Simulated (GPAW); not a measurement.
Consider Li on a Na site in NaMoO2.

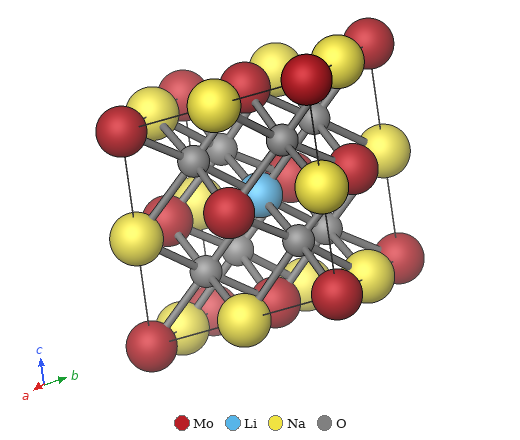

The structure (molybdenum red, lithium blue, sodium yellow, oxygen grey). Bonds to atoms that aren't drawn are left out. Some periodic images of atoms are drawn too.

```
Mo Li Na O
1.0
    -3.23355    1.86689   -5.21932
     3.23355    1.86689   -5.21932
     0.00000   -3.73378   -5.21932
Mo Li Na O
4 1 3 8
Direct
  0.00000 0.00000 0.00000
  0.50000 0.00000 0.50000
  0.00000 0.50000 0.50000
  0.50000 0.50000 0.00000
  0.50000 0.50000 0.50000
  0.00000 0.50000 0.00000
  0.50000 0.00000 0.00000
  0.00000 0.00000 0.50000
  0.26194 0.26194 0.26197
  0.75576 0.26867 0.75574
  0.26867 0.75576 0.75574
  0.75575 0.75575 0.26870
  0.73806 0.73806 0.73803
  0.24424 0.73133 0.24426
  0.73133 0.24424 0.24426
  0.24425 0.24425 0.73130
```

Absorber: atom 5, with 6 O at 2.33 Å (octahedral; the defect atom itself). Method: GPAW, PBE, excited-electron core hole (neutral cell), 16-atom cell with 6.4 Å between holes, 5×5×5 k points, dipole transitions, Gaussian full width 0.9 eV up to 4 eV, rising linearly to 3.5 eV at 25 eV.

**Question.** What does the Li K edge look like?

Main maxima up to 24 eV above the zero (height): 1.8 eV (2.24), 3.5 eV (3.77), 5.4 eV (1.54), 9.0 eV (1.06) and 19.8 eV (0.64). A K edge sees empty p states on the absorber. The total-energy difference is 60.42 eV. One term is added: -3.34 eV, since the hole is spin-paired here and a spin-polarised one costs that much less in the free atom (computed apart). The photon energy is then 57.08 eV. The tabulated edge of the element is 54.7 eV. The functional leaves an error of a few eV in such absolute values.

The Li K spectrum (energy from the lowest empty level; intensity scaled to a mean of 1 over the first 20 eV):

```
E (eV)  isotropic  ε ∥ x  ε ∥ z
  -2.0       0.00   0.00   0.00
  -0.5       0.02   0.03   0.01
   1.0       0.95   0.91   1.03
   2.5       2.10   2.16   1.99
   4.0       3.16   3.17   3.15
   5.5       1.53   1.27   2.05
   7.0       0.90   0.72   1.26
   8.5       1.03   1.15   0.78
  10.0       0.81   0.92   0.58
  11.5       0.48   0.50   0.44
  13.0       0.33   0.34   0.32
  14.5       0.24   0.27   0.17
  16.0       0.34   0.40   0.24
  17.5       0.52   0.59   0.38
  19.0       0.62   0.67   0.52
  20.5       0.62   0.60   0.65
  22.0       0.49   0.42   0.63
  23.5       0.42   0.33   0.60
  25.0       0.42   0.29   0.67
  26.5       0.44   0.35   0.63
```

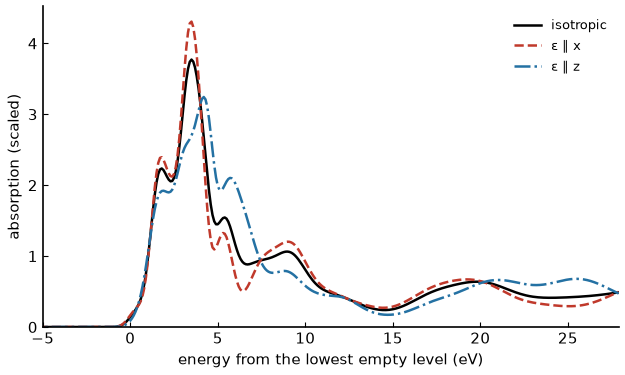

The Li K edge.

The cell shows no gap over 0.35 eV; the host's own band filling, the defect's levels or the functional may be the cause. In so small a cell the defects form an ordered array, and no site is far from one. The holes are only 6.4 Å apart, so the shape is probably not converged with cell size; no larger cell was run here. The mesh is coarse (0.24 Å⁻¹ between points), so small maxima may be mesh ripples.

What the underlying runs cost (GPAW, PBE, Na3LiMo4O8, 16 atoms, cutoff 450 eV), all on 4 MPI ranks of Arm Neoverse V1, shared host:

| run | k-mesh | spectrum's k-mesh | empty bands | core hole | wall time |
| --- | --- | --- | --- | --- | --- |
| SCF | 5×5×5 | – | – | – | 2.2 min |
| core-level spectrum | 4×4×4 | 5×5×5 | 110 | XCH | 5 min |

[Banner, clock and machine lines of the logs are left out without a mark of their own.]

[Logs are printed without paths, hosts, clocks, repeated set-up lines and the standing remarks that a program may print on its own settings, such as how far it seeks lower states.]

[Hosts, paths, dates, database ids (printed as entryN), source tags and the programs' standing remarks are cut or masked in the printed files.]

[Lists of maxima count a maximum above −3 eV only where it reaches 4 % of the highest in the window and stands out from its surroundings by 2 % of it (1.5 % where it reaches 55 %); shoulders and weaker maxima are passed over, and of the rest the first, up to two pre-edge ones and the few strongest are named.]
